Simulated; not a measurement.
**Charge state +1 of H_I in NaI (Fm-3m)**

Wanted: the geometry of H_I at charge +1 in NaI (Fm-3m), and the states that it brings. We take a cell of 54 host atoms with 1 I taken out and 1 H put in.

Method: plane-wave PAW DFT, PBEsol; relaxation and single points of a defect supercell at fixed charge in a uniform background.

## Step 1: The structure

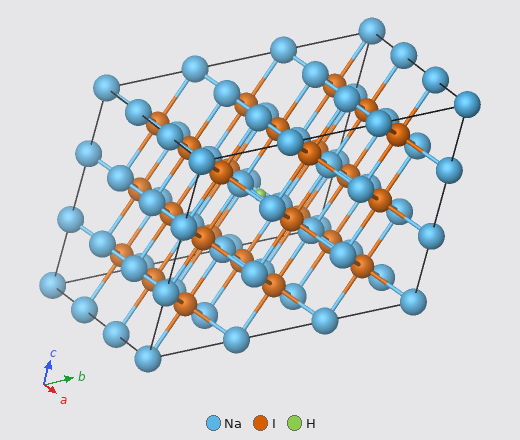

The cell as given, slightly off an axis (sodium blue, iodine orange, hydrogen green). Bonds to atoms that aren't drawn are left out. Some periodic images of atoms are drawn too.

The cell holds 54 atoms: 27 Na, 26 I and 1 H. Its edges and angles: a = 13.582 Å, b = 13.582 Å, c = 13.582 Å, α = 60.0°, β = 60.0°, γ = 60.0°. It derives from NaI (space group Fm-3m). Nearest the centre at fractional (0.500, 0.500, 0.500): H28 at 0.00 Å, Na51 at 3.20 Å, Na47 at 3.20 Å, Na35 at 3.20 Å, Na45 at 3.20 Å, Na29 at 3.20 Å, Na33 at 3.20 Å, I26 at 4.53 Å. The cell carries charge +1.

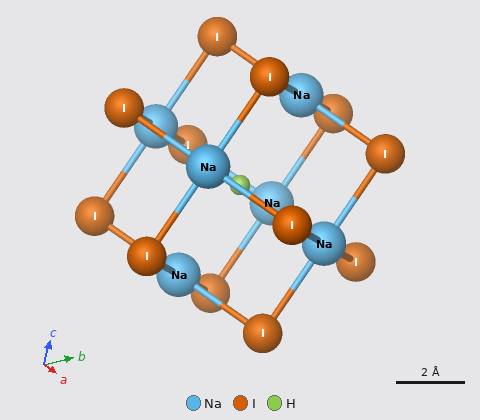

The atoms within 5 Å of the centre.

Structure file:

```xyz
54
Lattice="0.0000 9.6039 9.6039 9.6039 0.0000 9.6039 9.6039 9.6039 0.0000" Properties=species:S:1:pos:R:3 pbc="T T T"
Na    0.0000    0.0000    0.0000
I     3.2013    3.2013    3.2013
Na    3.2013    3.2013    0.0000
I     6.4026    6.4026    3.2013
Na    6.4026    6.4026    0.0000
I     9.6039    9.6039    3.2013
Na    3.2013    0.0000    3.2013
I     6.4026    3.2013    6.4026
Na    6.4026    3.2013    3.2013
I     9.6039    6.4026    6.4026
Na    9.6039    6.4026    3.2013
I    12.8052    9.6039    6.4026
Na    6.4026    0.0000    6.4026
I     9.6039    3.2013    9.6039
Na    9.6039    3.2013    6.4026
I    12.8052    6.4026    9.6039
Na   12.8052    6.4026    6.4026
I    16.0065    9.6039    9.6039
Na    0.0000    3.2013    3.2013
I     3.2013    6.4026    6.4026
Na    3.2013    6.4026    3.2013
I     6.4026    9.6039    6.4026
Na    6.4026    9.6039    3.2013
I     9.6039   12.8052    6.4026
Na    3.2013    3.2013    6.4026
I     6.4026    6.4026    9.6039
Na    6.4026    6.4026    6.4026
H     9.6039    9.6039    9.6039
Na    9.6039    9.6039    6.4026
I    12.8052   12.8052    9.6039
Na    6.4026    3.2013    9.6039
I     9.6039    6.4026   12.8052
Na    9.6039    6.4026    9.6039
I    12.8052    9.6039   12.8052
Na   12.8052    9.6039    9.6039
I    16.0065   12.8052   12.8052
Na    0.0000    6.4026    6.4026
I     3.2013    9.6039    9.6039
Na    3.2013    9.6039    6.4026
I     6.4026   12.8052    9.6039
Na    6.4026   12.8052    6.4026
I     9.6039   16.0065    9.6039
Na    3.2013    6.4026    9.6039
I     6.4026    9.6039   12.8052
Na    6.4026    9.6039    9.6039
I     9.6039   12.8052   12.8052
Na    9.6039   12.8052    9.6039
I    12.8052   16.0065   12.8052
Na    6.4026    6.4026   12.8052
I     9.6039    9.6039   16.0065
Na    9.6039    9.6039   12.8052
I    12.8052   12.8052   16.0065
Na   12.8052   12.8052   12.8052
I    16.0065   16.0065   16.0065
```

The host's dielectric constants go in as inputs: 3.48 for the electrons alone, 7.34 with the ions, from a response run on this crystal (DFPT, PBEsol) at that run's own cell.

The cell's shortest repeat is 13.6 Å.

The total moment is held at 1 μB.

## Step 2: Relaxing the atoms, PBEsol

Each atom starts 0.05 Å or so off its site in a random direction: a symmetric start keeps its symmetry, and would miss off-centre moves and Jahn–Teller distortions. Forces are taken at one point at (¼, ¼, ¼). The cell holds 1 electron fewer than the neutral one, with a uniform background that keeps it neutral on the whole. The electron count is odd, so at least one spin is unpaired; this run locks the moment at 1 μB.

qp1_M1.relax/input.yaml reads:

```yaml
crystal:
  lattice:
    - [0.0, 3.20130261, 3.20130261]
    - [3.20130261, 0.0, 3.20130261]
    - [3.20130261, 3.20130261, 0.0]
  atoms:
    - { symbol: Na, position: [0.0, 0.0, 0.0] }
    - { symbol: I, position: [0.5, 0.5, 0.5] }
  supercell: [3, 3, 3]
  defects: [{ substitution: { at: 27, symbol: H } }]
total_charge: 1
basis:
  ecutwfc: 420
  xc_grid: 2
hamiltonian:
  xc: pbesol
  pseudopotentials: { kind: paw, paw: { folder: soft_1 }, xc_functional: pbe }
kpoints:
  mp_grid: { grid: [1, 1, 1], shift: [0.25, 0.25, 0.25] }
magnetization:
  spin_polarized: true
  initial_magnetization: 1
  spin_locking: { lock_magnetization: hard }
scf:
  occupations: { method: fixed }
  max_iter: 100
output:
  forces: true
  charged_corrections: { epsilon: 3.48, static_epsilon: 7.34 }
relax:
  f_tol: 0.02
  max_steps: 80
  random_displacement: { amplitude: 0.05, seed: 5102 }
checkpoint:
  write: "../qp1_M1.relax.run"
  compress: false
  write_wavefunctions: true
  write_every: 100000
```

Launch:

```
$ dft run input.yaml --threads 4 --pin off --max-ram 15073MiB --backend cpu --events-out ev --progress --plain --runs-dir out
```

Numbers of over 12 decimals in the logs are rounded to 6 here.

Output:

```text
[... repeated set-up lines and file paths are left out, and long positions are rounded to six places ...]
Engine: dft, aarch64-unknown-linux-gnu
Pseudopotentials: kind: paw
Pseudopotential: Na, paw, valence charge 9, recommended cutoff 420 eV (normal), soft_1/Na.paw
Pseudopotential: I, paw, valence charge 17, recommended cutoff 420 eV (normal), soft_1/I.paw
Pseudopotential: H, paw, valence charge 1, recommended cutoff 420 eV (normal), soft_1/H.paw
Functional definition: PBEsol
  exchange = pbesol_x
  correlation = pbesol_c
Crystal: 54 atoms, lattice volume = 1771.634 Å³
Basis set: ecut = 420 eV, 34621 PW (Γ), exchange–correlation on 192×192×192 points (8 copies of the dense FFT grid, shifted against one another)
Bands: 412, of which v1, the nominal top of the filled ones, is band 343 counted from 1 (342 counted from 0)
Symmetry: 1 space group operations
k-points: 1
Non-local potential: Na, projectors of the file, l = 0: 3, l = 1: 2, l = 2: 1
Non-local potential: I, projectors of the file, l = 0: 2, l = 1: 2, l = 2: 2, l = 3: 1
Non-local potential: H, projectors of the file, l = 0: 2, l = 1: 1
PAW form: soft (Blöchl's): semilocal exchange-correlation on the pseudo side does not see the compensation charge
PAW frozen core: Na, regenerated for the run's functional, and the local potential with it (the file was generated under x = pbe(κ = 0.804, μ = 0.219515), c = pbe(β = 0.066725))
PAW frozen core: I, regenerated for the run's functional, and the local potential with it (the file was generated under x = pbe(κ = 0.804, μ = 0.219515), c = pbe(β = 0.066725))
PAW one-centre angular grid: Na, 110 points (default); XC on 64 Gauss nodes
PAW one-centre angular grid: I, 590 points (default); XC on 64 Gauss nodes
PAW one-centre angular grid: H, 110 points (default); XC on 64 Gauss nodes
Starting moments: Σ|m| = 1 μB on 54 of 54 sites
Initial wavefunctions: pseudopotential atomic-orbital guess
Functional: x = pbesol(κ = 0.804, μ = 0.123457), c = pbesol(β = 0.046)
SCF iter   1: F=—  HF=-233206.706198 eV  |F-HF|=—  |Δ(HF+E_count)|=         —  Δρ=3.22e-2 (↑3.02e-2 ↓3.22e-2)  dr2=6.84e1  dr2_m=2.88e-2  M=1.000 μB ∫|m|=1.044 μB  β_m=0.30  ethr=3.10e-3  ⟨swp⟩=5.0  Hψ=2218  notcnv=0  defer=124
preconditioner: auto → Resta (q_TF=auto, 2.329 Å⁻¹)  ε∞=3.0  [insulator: Δε(μ)=0.008 eV  Ē_g=9.073 eV  n_scr=338 (ndim 8)  ℏωp=12.8 eV  f_vac=0.013  ε∞_Penn≈3.0]
spin=Collinear: Resta preconditioning applied to the charge; magnetization (m = ρ↑ − ρ↓) channel mixes plain (no charge-response kernel on spin).
SCF iter   2: F=—  HF=-233186.165863 eV  |F-HF|=—  |Δ(HF+E_count)|=    2.05e1  Δρ=1.91e-2 (↑1.77e-2 ↓1.91e-2)  dr2=2.74e1  dr2_m=1.52e-2  M=1.000 μB ∫|m|=1.047 μB  β_m=0.53  ethr=3.10e-3  ⟨swp⟩=3.0  Hψ=1305  notcnv=0  defer=135
SCF iter   3: F=—  HF=-233175.038278 eV  |F-HF|=—  |Δ(HF+E_count)|=    1.11e1  Δρ=8.38e-3 (↑3.55e-3 ↓8.38e-3)  dr2=4.42e0  dr2_m=2.13e-1  M=1.000 μB ∫|m|=1.116 μB  β_m=0.73  ethr=3.10e-3  ⟨swp⟩=3.5  Hψ=2329  notcnv=0  defer=133
SCF iter   4: F=—  HF=-233174.211496 eV  |F-HF|=—  |Δ(HF+E_count)|=   8.27e-1  Δρ=5.71e-3 (↑2.54e-3 ↓5.71e-3)  dr2=2.70e0  dr2_m=6.50e-2  M=1.000 μB ∫|m|=1.129 μB  β_m=0.65  ethr=6.46e-4  ⟨swp⟩=3.0  Hψ=976  notcnv=0  defer=135
SCF iter   5: F=—  HF=-233174.201129 eV  |F-HF|=—  |Δ(HF+E_count)|=   1.04e-2  Δρ=3.87e-3 (↑9.55e-4 ↓3.87e-3)  dr2=9.60e-1  dr2_m=7.73e-2  M=1.000 μB ∫|m|=1.063 μB  β_m=0.65  ethr=3.94e-4  ⟨swp⟩=2.5  Hψ=972  notcnv=0  defer=132
SCF iter   6: F=—  HF=-233174.160833 eV  |F-HF|=—  |Δ(HF+E_count)|=   4.03e-2  Δρ=2.82e-3 (↑5.04e-4 ↓2.82e-3)  dr2=5.48e-1  dr2_m=3.81e-2  M=1.000 μB ∫|m|=1.051 μB  β_m=0.82  ethr=1.40e-4  ⟨swp⟩=2.5  Hψ=785  notcnv=0  defer=135
SCF iter   7: F=—  HF=-233174.124870 eV  |F-HF|=—  |Δ(HF+E_count)|=   3.60e-2  Δρ=1.64e-3 (↑1.33e-4 ↓1.64e-3)  dr2=1.97e-1  dr2_m=1.09e-2  M=1.000 μB ∫|m|=1.042 μB  β_m=0.82  ethr=7.99e-5  ⟨swp⟩=3.0  Hψ=971  notcnv=0  defer=135
SCF iter   8: F=—  HF=-233174.108503 eV  |F-HF|=—  |Δ(HF+E_count)|=   1.64e-2  Δρ=8.73e-4 (↑7.28e-5 ↓8.73e-4)  dr2=5.88e-2  dr2_m=2.85e-3  M=1.000 μB ∫|m|=1.041 μB  β_m=0.84  ethr=2.88e-5  ⟨swp⟩=3.5  Hψ=782  notcnv=0  defer=135
SCF iter   9: F=—  HF=-233174.103731 eV  |F-HF|=—  |Δ(HF+E_count)|=   4.77e-3  Δρ=3.53e-4 (↑3.58e-5 ↓3.53e-4)  dr2=9.16e-3  dr2_m=4.51e-4  M=1.000 μB ∫|m|=1.047 μB  β_m=0.92  ethr=8.59e-6  ⟨swp⟩=3.0  Hψ=1079  notcnv=0  defer=135
SCF iter  10: F=—  HF=-233174.101915 eV  |F-HF|=—  |Δ(HF+E_count)|=   1.82e-3  Δρ=6.50e-5 (↑1.60e-5 ↓6.50e-5)  dr2=2.85e-4  dr2_m=1.79e-5  M=1.000 μB ∫|m|=1.051 μB  β_m=0.96  ethr=1.34e-6  ⟨swp⟩=3.0  Hψ=937  notcnv=0  defer=135
SCF iter  11: F=—  HF=-233174.101960 eV  |F-HF|=—  |Δ(HF+E_count)|=   4.49e-5  Δρ=4.11e-5 (↑7.06e-6 ↓4.11e-5)  dr2=1.07e-4  dr2_m=7.37e-6  M=1.000 μB ∫|m|=1.051 μB  β_m=0.98  ethr=4.16e-8  ⟨swp⟩=2.0  Hψ=1302  notcnv=0  defer=135
SCF iter  12: F=—  HF=-233174.101976 eV  |F-HF|=—  |Δ(HF+E_count)|=   1.57e-5  Δρ=2.78e-5 (↑3.06e-6 ↓2.78e-5)  dr2=4.90e-5  dr2_m=3.23e-6  M=1.000 μB ∫|m|=1.052 μB  β_m=0.99  ethr=1.56e-8  ⟨swp⟩=2.5  Hψ=832  notcnv=0  defer=135
SCF iter  13: F=—  HF=-233174.101981 eV  |F-HF|=—  |Δ(HF+E_count)|=   4.98e-6  Δρ=8.99e-6 (↑1.86e-6 ↓8.99e-6)  dr2=5.40e-6  dr2_m=3.16e-7  M=1.000 μB ∫|m|=1.052 μB  β_m=1.00  ethr=1.46e-9  ⟨swp⟩=2.5  Hψ=2453  notcnv=0
SCF iter  14: F=-233174.101981 eV  HF=-233174.101981 eV  |F-HF|=9.20e-9  |Δ(HF+E_count)|=   8.02e-8  Δρ=8.17e-7 (↑6.30e-7 ↓8.17e-7)  dr2=5.61e-8  dr2_m=1.56e-9  M=1.000 μB ∫|m|=1.052 μB  ethr=7.89e-10  ⟨swp⟩=3.5  Hψ=1889  notcnv=0
SCF 1 converged in 14 iterations: F = -233174.101981 eV  dr2 = 5.61e-8
  greatest PAW one-centre occupation: 0.999 electrons in one spin orbital (limit 2), on the Na atom at site 50 (counted from 0), in its partial waves of l = 0
relax step   1: F+E_penalty+E_count = -233174.10198061 eV  Δ(F+E_penalty+E_count) = +0.000e0 eV  max|allowed force component| = 2.690e-1 eV/Å  Δτ_max = 0.0000 Å  (14 SCF iters, dr2 threshold 1.00e-5 eV, accepted)
[... the SCF cycles and remarks between the steps are left out from here to the last step ...]
relax step   2: F+E_penalty+E_count = -233174.41046455 eV  Δ(F+E_penalty+E_count) = -3.085e-1 eV  max|allowed force component| = 1.547e-1 eV/Å  Δτ_max = 0.1545 Å  (7 SCF iters, dr2 threshold 4.52e-6 eV, accepted)
relax step   3: F+E_penalty+E_count = -233174.46064076 eV  Δ(F+E_penalty+E_count) = -5.018e-2 eV  max|allowed force component| = 1.235e-1 eV/Å  Δτ_max = 0.1816 Å  (7 SCF iters, dr2 threshold 1.50e-6 eV, accepted)
relax step   4: F+E_penalty+E_count = -233174.48522303 eV  Δ(F+E_penalty+E_count) = -2.458e-2 eV  max|allowed force component| = 9.553e-3 eV/Å  Δτ_max = 0.0710 Å  (5 SCF iters, dr2 threshold 5.04e-6 eV, accepted)
iter 1 solved again at ethr=3.32e-10 eV; its pass at ethr=3.10e-3 eV (dr2=2.28e-6 eV) is discarded
SCF iter   1: F=—  HF=-233174.485218 eV  |F-HF|=—  |Δ(HF+E_count)|=         —  Δρ=5.16e-6 (↑5.05e-6 ↓5.16e-6)  dr2=2.28e-6  dr2_m=7.97e-9  M=1.000 μB ∫|m|=1.032 μB  β_m=0.30  ethr=3.32e-10  ⟨swp⟩=1.0  Hψ=2154  notcnv=0  defer=135
SCF iter   2: F=—  HF=-233174.485220 eV  |F-HF|=—  |Δ(HF+E_count)|=   2.00e-6  Δρ=3.75e-6 (↑3.60e-6 ↓3.75e-6)  dr2=1.24e-6  dr2_m=6.80e-9  M=1.000 μB ∫|m|=1.032 μB  β_m=0.65  ethr=3.32e-10  ⟨swp⟩=2.0  Hψ=1025  notcnv=0  defer=135
iter 3 did not close the SCF: its close was put off for a magnetic moment that had not settled (scf_convergence_deferred on its scf_iter line)
SCF iter   3: F=-233174.485225 eV  HF=-233174.485225 eV  |F-HF|=6.53e-7  |Δ(HF+E_count)|=   4.42e-6  Δρ=1.12e-6 (↑9.08e-7 ↓1.12e-6)  dr2=9.32e-8  dr2_m=3.53e-9  M=1.000 μB ∫|m|=1.032 μB  β_m=0.78  ethr=1.46e-11  ⟨swp⟩=2.5  Hψ=2674  notcnv=0
SCF iter   4: F=-233174.485226 eV  HF=-233174.485226 eV  |F-HF|=8.38e-8  |Δ(HF+E_count)|=   9.24e-7  Δρ=3.73e-7 (↑3.44e-7 ↓3.73e-7)  dr2=9.81e-9  dr2_m=1.26e-9  M=1.000 μB ∫|m|=1.032 μB  ethr=1.36e-11  ⟨swp⟩=1.5  Hψ=2294  notcnv=0
SCF 5 converged in 4 iterations: F = -233174.485226 eV  dr2 = 9.81e-9
relax step   5: F+E_penalty+E_count = -233174.48522580 eV  Δ(F+E_penalty+E_count) = -2.769e-6 eV  max|allowed force component| = 9.951e-3 eV/Å  Δτ_max = 0.0000 Å  (4 SCF iters, accepted)
NSCF: frozen V_eff on 1 k-points
the band table was solved once a step of the walk had ended and its energy, with any forces and stress, was formed, with the checks that follow a solve (3755 applications of the Hamiltonian). They found nothing against the state; [...]
SCF converged after 4 iterations
Magnetization: 1.0000 μB (343.0000 up, 342.0000 down)
Absolute magnetization: 1.0307 μB (∫|ρ↑−ρ↓|, with the PAW one-centre terms)
Spin contamination: 0.0011 ħ² per cell (⟨S²⟩ above its minimum at these occupations)
Per-site moments (μB) at R_I (Å): [(-4.4334717760334325e-6, 1.289280), (2.1503293542938692e-5, 1.317884), (0.000162221, 1.317992), [... 51 left out ...]
Free energy (F): -233174.485226 eV
Harris-Foulkes:  -233174.485226 eV  (|F-HF|=8.38e-8)
Internal energy: -233174.485226 eV  (E = F + TS)
E sigma→0 (E₀):  -233174.485226 eV
Fermi energy:    3.046295 (↑ 3.045739, ↓ 3.046295) eV
--- Per-component energies (eV) ---
  E_band       = -16114.100608
  E_kinetic    = 7221.090437
  E_local      = -98541.766778  (includes V_loc(G=0)·N_el)
  E_nonlocal   = 10613.790661
  E_hartree    = 40005.249099
  E_xc         = -3774.066671
  E_vxc        = -4160.898059  (∫ρ·V_xc dr)
  E_paw        = -129990.438868  (= ΣΔE_a)
  E_vpaw       = -11256.755547  (= ΣTr[D̂ρ^β])
  E_aug_tail   = -0.064410  (compensation charges beyond the density's cutoff)
  E_ewald      = -58720.470963
  E_core_change = 12.192265  (= ΣΔE_core)
  E_smearing   = -0.000000  (= −TS)
  E_closure    = 0.000000  (closes the sum)
  E_deformation_potential = 10.264773  (in the stress; not in F)
  Σ components = -233174.485226   (vs F -233174.485226, Δ=0.00e0)
--- Forces (eV/Å), atoms counted from 1 ---
  atom   1  Na    -0.00016528    -0.00001834    -0.00001857
  atom   2  I      0.00152929     0.00177305     0.00197629
  [... 9 atoms left out ...]
  atom  12  I      0.00203304    -0.00086637    -0.00314728
  [... 15 atoms left out ...]
  atom  28  H     -0.00052337     0.00112235    -0.00054227
  atom  29  Na    -0.00105290    -0.00059275     0.00035323
  atom  30  I      0.00291583     0.00201402     0.00009647
  [... 1 atom left out ...]
  atom  32  I     -0.00118998    -0.00178700     0.00226759
  atom  33  Na    -0.00182208    -0.00193493    -0.00222792
  [... 1 atom left out ...]
  atom  35  Na     0.00069092     0.00138954    -0.00053878
  [... 9 atoms left out ...]
  atom  45  Na    -0.00183873     0.00048406    -0.00166750
  [... 1 atom left out ...]
  atom  47  Na     0.00090117    -0.00012957     0.00185668
  [... 3 atoms left out ...]
  atom  51  Na     0.00181317     0.00169949     0.00261824
  [... 3 atoms left out ...]
  max |Σ_I F_I| component: 6.75e-6 eV/Å
--- Charged-cell corrections in eV (Makov–Payne, q = +1.000 e, ε = 7.340) ---
  F (periodic)     = -233174.485226  (uncorrected; the corrections below are reported, never added to it)
  E_corr1          = +0.234139  (monopole, q²α_M/2εL)
  F Makov-Payne    = -233174.251087  (F + E_corr1; no measured alignment; for a localised charge, not one spread in a band: unchecked)
  no potential alignment in this run, which stands beside a crystal: run the host's input off dft write-host-input, and read the two finished runs by dft place-levels (neither reads a slab, a wire or a sheet, whose cell leaves a vacuum)
--- Band table (eV) ---
  k-point 0 ↑: bands = ["-47.2062", "-47.2054", "-47.2049", "-47.2044", [... 404 left out ...] "10.8928", "10.8963", "10.9820", "10.9833"]
  k-point 0 ↓: bands = ["-47.2061", "-47.2053", "-47.2048", "-47.2044", [... 404 left out ...] "10.8962", "10.9826", "10.9839", "10.9958"]
--- Relaxed structure (5 steps of the walk, 5 accepted, 0 SCFs on fresh bases) ---
  F+E_penalty+E_count = -233174.48522580 eV   max|allowed force component| = 9.951e-3 eV/Å
  atoms:
    - { symbol: Na, position: [0.000501, -0.000188, -6.70374408732786e-5] }
    - { symbol: I, position: [0.166709, 0.166003, 0.166409] }
    [... 9 atoms left out ...]
    - { symbol: I, position: [0.172774, 0.499775, 0.827775] }
    [... 15 atoms left out ...]
    - { symbol: H, position: [0.501568, 0.497300, 0.501363] }
    - { symbol: Na, position: [0.320532, 0.319859, 0.680077] }
    - { symbol: I, position: [0.500274, 0.499651, 0.827635] }
    [... 1 atom left out ...]
    - { symbol: I, position: [0.500355, 0.827677, 0.172218] }
    - { symbol: Na, position: [0.320302, 0.680121, 0.320387] }
    [... 1 atom left out ...]
    - { symbol: Na, position: [0.320449, 0.679811, 0.679747] }
    [... 9 atoms left out ...]
    - { symbol: Na, position: [0.680406, 0.320038, 0.320018] }
    [... 1 atom left out ...]
    - { symbol: Na, position: [0.680110, 0.319583, 0.680174] }
    [... 3 atoms left out ...]
    - { symbol: Na, position: [0.680472, 0.679512, 0.319787] }
    [... 3 atoms left out ...]
```

It took 6.4 min on 4 threads of Arm Neoverse V1, shared host; peak memory 7.1 GiB; 25 min of CPU time.

Relaxation path:

| step | energy less that of the first step (eV) | largest force component (eV/Å) |
| --- | --- | --- |
| 1 | 0.0000 | 0.2690 |
| 2 | -0.3085 | 0.1547 |
| 3 | -0.3587 | 0.1235 |
| 4 | -0.3832 | 0.0096 |
| 5 | -0.3832 | 0.0100 |

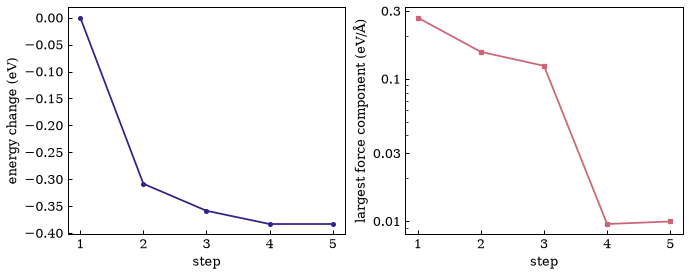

Energy and largest force along the relaxation.

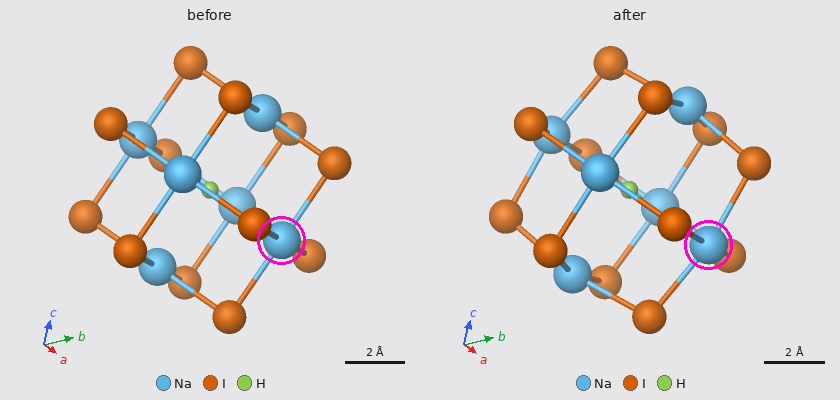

Before and after: the atoms that start within 5 Å of the centre. Na51, which moves most, is ringed if it is among them.

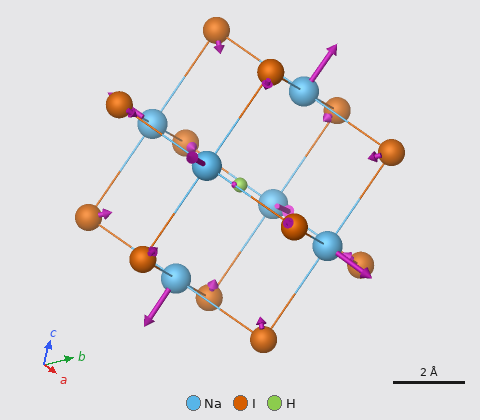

Displacements in the relaxation from the typed sites near the centre, exaggerated, the mean shift taken out; the longest in the cell stands for 0.25 Å.

The atoms that moved most (Å, from the sites as typed, ahead of the random displacement, the mean shift of all atoms taken out):

| atom | dx | dy | dz | length |
| --- | --- | --- | --- | --- |
| Na51 | -0.005 | -0.002 | 0.255 | 0.255 |
| Na33 | 0.007 | -0.254 | 0.003 | 0.255 |
| Na47 | 0.000 | 0.254 | -0.004 | 0.254 |
| Na35 | 0.254 | -0.003 | 0.001 | 0.254 |
| Na45 | -0.254 | -0.001 | 0.003 | 0.254 |
| Na29 | 0.001 | 0.001 | -0.254 | 0.254 |
| I26 | 0.061 | 0.056 | 0.001 | 0.083 |
| I34 | -0.060 | -0.003 | -0.056 | 0.082 |

The largest force component ends at 0.0100 eV/Å, within the tolerance of 0.02 eV/Å. The energy fell by 0.38 eV, counted from the randomly displaced start.

Neighbours of H28 at the end:

```
atom  distance (Å)
Na47         3.432
Na29         3.443
Na45         3.444
Na35         3.466
Na51         3.468
Na33         3.479
 I40         4.425
 I24         4.431
 I22         4.431
 I30         4.439
 I46         4.439
 I12         4.450
 I26         4.454
 I10         4.457
 I44         4.457
 I34         4.462
```

[end of part 1 of 2]

[Logs are printed without paths, hosts, clocks, repeated set-up lines and the standing remarks that a program may print on its own settings, such as how far it seeks lower states.]

[Hosts, paths, dates, database ids (printed as entryN), source tags and the programs' standing remarks are cut or masked in the printed files.]

[A defect's name tells the site on which it was built; relaxed atoms can leave that site.]

[For some hosts the program warned that the k-mesh of the response run may be too coarse for force constants and the static dielectric constant; such warnings are not shown here.]
